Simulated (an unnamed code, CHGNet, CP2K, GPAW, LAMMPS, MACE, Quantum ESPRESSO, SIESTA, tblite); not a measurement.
# Forces in glassy 85GeO2-15Li2O (mol %) (78 atoms), program by program

Aim: forces, pressure and gap of glassy 85GeO2-15Li2O (mol %) (78 atoms) at one geometry, from other programs and methods, against plane-wave PBE.

Results are calculated, not measured.

### 1. The structure

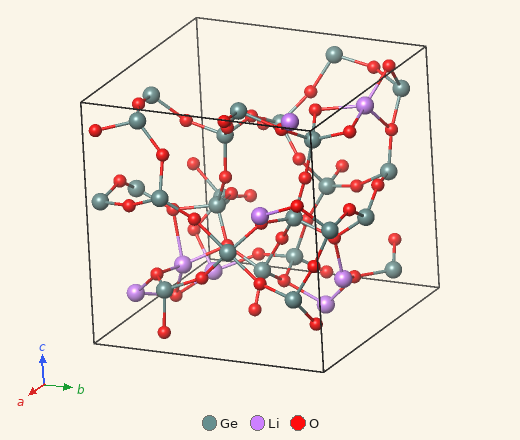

The cell (germanium teal, lithium purple, oxygen red). Some periodic images of atoms are drawn too.

The cell holds 78 atoms (22 Ge, 8 Li and 48 O), with edges of 10.32, 10.32 and 10.32 Å. Recipe: 78 atoms (22 Ge, 8 Li, 48 O) placed at random at 3.6 g/cm³, melted at 4000 K for 10 ps at fixed volume with the Morse and Coulomb pair potential with partial charges (Pedone, Malavasi, Menziani, Cormack and Segre, J. Phys. Chem. B 110, 11780 (2006)). Quenched from 4000 K to 300 K at 10 K/ps and fixed volume, held 10 ps at zero pressure. The density is 3.66 g/cm³.

### 2. The reference input

Quantum ESPRESSO 7.5: Kohn-Sham DFT, PBE, SSSP efficiency 1.3.0 pseudopotentials, plane waves. Its input, pw.in:

```
&control
  calculation = 'scf'
  pseudo_dir = './pseudo'
  outdir = './tmp'
  disk_io = 'none'
  tprnfor = .true.
  tstress = .true.
/
&system
  ibrav = 0
  nat = 78
  ntyp = 3
  ecutwfc = 60
  ecutrho = 480
  nosym = .true.
  occupations = 'smearing'
  smearing = 'fd'
  degauss = 0.003675
/
&electrons
  conv_thr = 3.9e-07
  electron_maxstep = 100
  mixing_beta = 0.4
  mixing_mode = 'plain'
  diagonalization = 'david'
/
ATOMIC_SPECIES
Ge 72.630 Ge.upf
Li 6.940 Li.upf
O 15.999 O.upf
CELL_PARAMETERS angstrom
10.31597 0.00000 0.00000
0.00000 10.31597 0.00000
0.00000 0.00000 10.31597
ATOMIC_POSITIONS crystal
Ge 0.59324 0.69281 0.46095
Ge 0.88788 0.54990 0.40336
Ge 0.54964 0.77025 0.77847
Ge 0.19918 0.63791 0.44719
[... 72 atom lines left out ...]
O 0.02346 0.77868 0.89528
O 0.74713 0.11982 0.91878
K_POINTS gamma
```

```console
$ OMP_NUM_THREADS=1 mpirun -np 4 pw.x -in pw.in > output.txt
```

Elapsed: 2.1 min, on 4 MPI ranks of Arm Neoverse V2, shared host; peak memory 3.5 GiB; 8.5 min of CPU time.

It converged with an r.m.s. force component of 1.2 eV/Å and a pressure of 6.4 GPa.

Its highest filled and lowest empty levels lie 1.03 eV apart on its k-points.

### 3. The other programs

- CHGNet: machine-learned potential, published weights.
- CP2K 2026.2: Gaussian basis with GTH pseudopotentials and a plane-wave density; labels give functional, basis (MOLOPT sets; SR short-range, UZH the newer set with its own potentials), grid cutoff/relative cutoff and solver (OT: orbital transformation; TRS4, TC2, SIGN: linear-scaling purification with its sparsity filter), or its built-in tight binding.
- GPAW 26.7.0: PAW with atomic orbitals (LCAO), plane waves or a real-space grid of spacing h.
- MACE: machine-learned potential, published weights.
- Quantum ESPRESSO 7.5: plane waves; labels (QE) give functional, pseudopotential set and cutoffs of waves/density.
- SIESTA 5.4.2: numerical atomic orbitals, whose automatically made sets are far from complete, with PseudoDojo norm-conserving potentials that we converted to its format (checked against plane waves on the same files for H, C, O, Si, Ge and Ca alone); labels give functional, basis size, energy shift and mesh cutoff.
- tblite 0.8.0: extended tight binding, driven from Python.

All use the same cell and atoms, and the electronic-structure runs the same k-mesh.

### 4. All runs compared

Differences are against the reference: forces as r.m.s. over components, share as that over the reference's r.m.s. force, slope as the fitted ratio of a run's forces to the reference's.

| run | Δ force, r.m.s. (meV/Å) | share (%) | slope | Δ pressure (GPa) | Δ gap (eV) | cores | CPU time | memory (GiB) |
| --- | --- | --- | --- | --- | --- | --- | --- | --- |
| reference | - | - | - | - | - | 4 | 8.5 min | 3.5 |
| CHGNet r2SCAN potential | 412 | 35.2 | 0.672 | -3.81 | - | - | - | - |
| CP2K PBE, DZVP-MOLOPT (SR for Ge, Li), 600/50 Ry, diagonalisation | 102 | 8.73 | 0.998 | 0.961 | -0.210 | - | - | - |
| CP2K PBE, DZVP-MOLOPT-SR, 300/50 Ry, diagonalisation (coarse) | 141 | 12.0 | 1.006 | 0.943 | -0.220 | - | - | - |
| CP2K PBE, DZVP-MOLOPT-SR, 420/50 Ry, diagonalisation (coarse) | 120 | 10.3 | 0.993 | 0.811 | -0.219 | - | - | - |
| CP2K PBE, DZVP-MOLOPT-SR, 600/20 Ry, diagonalisation (coarse) | 172 | 14.7 | 1.005 | 1.87 | -0.219 | - | - | - |
| CP2K PBE, DZVP-MOLOPT-SR, 600/50 Ry, diagonalisation | 96.9 | 8.27 | 1.004 | 0.774 | -0.220 | - | - | - |
| CP2K PBE, SZV-MOLOPT-SR, 600/50 Ry, TRS4 filter 1e-04, SCF 1e-05 (coarse) | 383 | 32.7 | 1.210 | 10.6 | - | - | - | - |
| CP2K PBE, SZV-MOLOPT-SR, 600/50 Ry, diagonalisation (coarse) | 379 | 32.4 | 1.198 | 10.5 | - | - | - | - |
| CP2K PBE, TZVP-MOLOPT (SR for Ge, Li), 600/50 Ry, diagonalisation | 94.1 | 8.03 | 0.985 | 0.233 | -0.170 | - | - | - |
| GPAW PBE, LCAO dzp, h 0.18 Å | 471 | 40.2 | 1.322 | - | -0.210 | - | - | - |
| GPAW PBE, LCAO dzp, h 0.22 Å (coarse) | 485 | 41.4 | 1.325 | - | -0.212 | - | - | - |
| GPAW PBE, LCAO sz(dzp), h 0.18 Å (coarse) | 572 | 48.8 | 1.295 | - | -0.778 | - | - | - |
| MACE MP-0b3 medium potential | 162 | 13.8 | 0.913 | -0.0439 | - | - | - | - |
| MACE MPA-0 medium potential | 130 | 11.1 | 0.930 | 0.358 | - | - | - | - |
| QE PBE, sssp-1.3.0-efficiency, 25/200 Ry (coarse) | 151 | 12.9 | 1.065 | -115 | -0.207 | 2 | 2.4 min | 0.95 |
| SIESTA PBE, DZP, shift 0.01 Ry, mesh 150 Ry (coarse) | 391 | 33.3 | 1.229 | 7.54 | -0.333 | - | - | - |
| SIESTA PBE, DZP, shift 0.01 Ry, mesh 500 Ry | 391 | 33.3 | 1.228 | 7.34 | -0.332 | - | - | - |
| SIESTA PBE, DZP, shift 0.04 Ry, mesh 500 Ry (coarse) | 188 | 16.0 | 1.088 | -7.91 | -0.296 | - | - | - |
| SIESTA PBE, SZ, shift 0.02 Ry, mesh 500 Ry (coarse) | 401 | 34.2 | 1.179 | 2.17 | - | - | - | - |
| SIESTA PBE, SZP, shift 0.01 Ry, mesh 500 Ry (coarse) | 532 | 45.4 | 1.324 | 8.48 | -0.428 | - | - | - |
| tblite GFN1-xTB | 601 | 51.3 | 0.552 | -4.12 | - | - | - | - |

Rows marked coarse were listed beforehand as settings not expected to be converged; some can still land near the reference.

Left out of this page: QE PBE, sssp-1.3.0-efficiency, 60/480 Ry (killed or ended with an error).

Runs without a result: tblite GFN2-xTB (not converged); CP2K GFN1-xTB, diagonalisation (not converged); SIESTA PBE, SZ, shift 0.02 Ry, mesh 500 Ry, order-N, radius 3.5 Å, eta -3.28 eV (stopped at the start); SIESTA PBE, SZ, shift 0.02 Ry, mesh 500 Ry, order-N, radius 5.5 Å, eta -3.28 eV (stopped at the start); CP2K PBE, SZV-MOLOPT-SR, 600/50 Ry, TRS4 filter 1e-05, SCF 1e-06 (not converged); CP2K PBE, SZV-MOLOPT-SR, 600/50 Ry, TRS4 filter 1e-06, SCF 1e-06 (not converged).

CPU time is summed over cores on shared hosts, so it is rough.

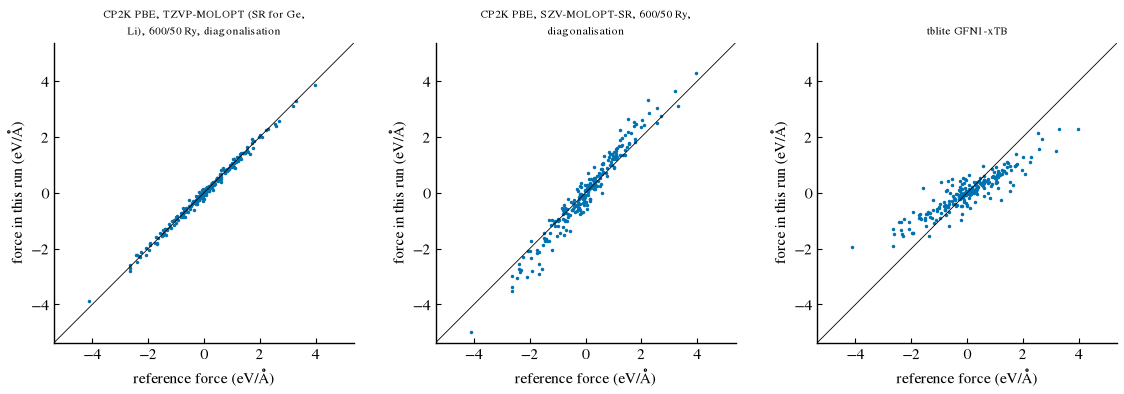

Force components against those of the reference; the line marks equality.

### 5. Findings

Forces lie from 8.0 % (CP2K PBE, TZVP-MOLOPT (SR for Ge, Li), 600/50 Ry, diagonalisation) to 51 % (tblite GFN1-xTB) of the reference's r.m.s. force of 1.2 eV/Å away from it. The PBE runs in local orbitals, coarse settings apart, differ by 8.0 % (CP2K PBE, TZVP-MOLOPT (SR for Ge, Li), 600/50 Ry, diagonalisation) to 40 % (GPAW PBE, LCAO dzp, h 0.18 Å); basis, grid and potentials can all enter. Tight binding differs by 51 % (tblite GFN1-xTB); it is another model, with fitted parameters of its own, and the xTB methods hold dispersion. Machine-learned potentials differ by 11 % (MACE MPA-0 medium potential) to 35 % (CHGNet r2SCAN potential); they were trained on other programs' data, some at another functional.

Runs with settings chosen to be coarse differ by 10 % (CP2K PBE, DZVP-MOLOPT-SR, 420/50 Ry, diagonalisation) to 49 % (GPAW PBE, LCAO sz(dzp), h 0.18 Å), their programs' other errors included. GPAW PBE, LCAO dzp, h 0.22 Å stiffens the forces by a factor of 1.32 while following their directions (correlation 0.982); the slopes of the 3 GPAW runs lie between 1.30 and 1.32. From CP2K PBE, DZVP-MOLOPT-SR, 300/50 Ry, diagonalisation to the finer CP2K PBE, DZVP-MOLOPT-SR, 600/50 Ry, diagonalisation the share falls from 12 to 8.3 %. From GPAW PBE, LCAO dzp, h 0.22 Å to the finer GPAW PBE, LCAO dzp, h 0.18 Å the share goes from 41.4 to 40.2 %, so the grid isn't what parts these runs from the reference. Pressures at PBE, coarse settings apart, lie +0.23 to +7.34 GPa from the reference's. Gaps at PBE, coarse settings apart, lie -0.33 to -0.17 eV from the reference's. A pressure off by over 25 GPa (QE PBE, sssp-1.3.0-efficiency, 25/200 Ry) is no usable stress for this cell.

Caveats: Periodic xTB results under one method name differ between programs and library versions. The potentials hold different valence shells: 620 electrons in the reference, 400 in CP2K with TZVP-MOLOPT and 384 in GPAW; this bears on differences. GPAW's setups keep the filled d shell of Ge in the core. The reference's pressure holds the uncorrected Pulay stress of its 60 Ry basis, so small pressure differences may be the reference's own error. Machine-learned potentials mimic data converged in k, so the reference's own k-point error enters their differences. The quench rate of 10 K/ps is many orders above laboratory rates, so the cell is likely richer in defects and strain than a real sample. The network of bonds at the start is that of the classical potential that made the cell, and needn't be the one that DFT or experiment would give. The electronic-structure runs sample only Γ, in a cell whose shortest periodic width is 10 Å. Spin–orbit coupling is left out. Where levels are smeared, the DFT runs use Fermi–Dirac occupations at 580 K (0.05 eV), and energies are free energies. The reference's cutoffs and mesh weren't converged further here.

[Logs are printed without paths, hosts, clocks, repeated set-up lines and the standing remarks that a program may print on its own settings, such as how far it seeks lower states.]

[Hosts, paths, dates, database ids (printed as entryN), source tags and the programs' standing remarks are cut or masked in the printed files.]

[Cells were taken only where this reference lay near another plane-wave run.]
